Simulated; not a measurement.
# SrO: infrared lines

SrO, cubic, space group Fm3̄m (No. 225), a = 5.160 Å. The modes were computed with r²SCAN by linear response (a plane-wave cutoff of 500 eV and 8 × 8 × 8 k-points), at the computed lattice constants. Each line is drawn with a width of 12 cm⁻¹, chosen for the plot; the lines are those of transverse modes, and the longitudinal ones of polar modes lie higher.

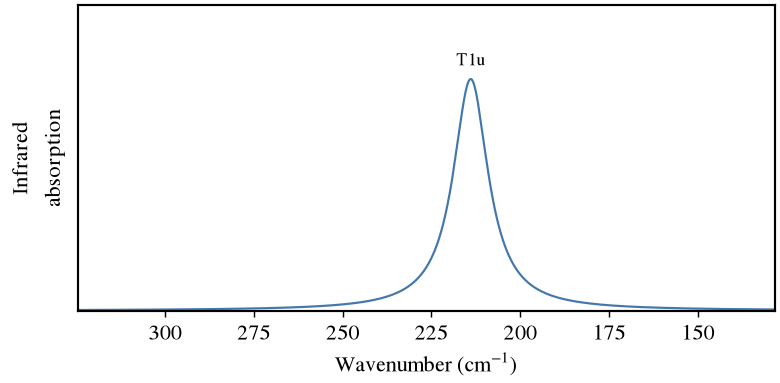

With two atoms in the primitive cell there are 3 optical modes. The two transverse ones lie at 213.9 cm⁻¹; the longitudinal one is lifted by its electric field. The vibrations raise the dielectric constant from 3.52 (electrons alone) to 16.99. By the Lyddane–Sachs–Teller relation the longitudinal partner of the single infrared mode then lies at 470 cm⁻¹.

The run (DFPT phonons, r2SCAN, SrO, 2 atoms, k-mesh 8×8×8, cutoff 500 eV) took 13 s on 4 threads of Arm Neoverse V2, shared host.
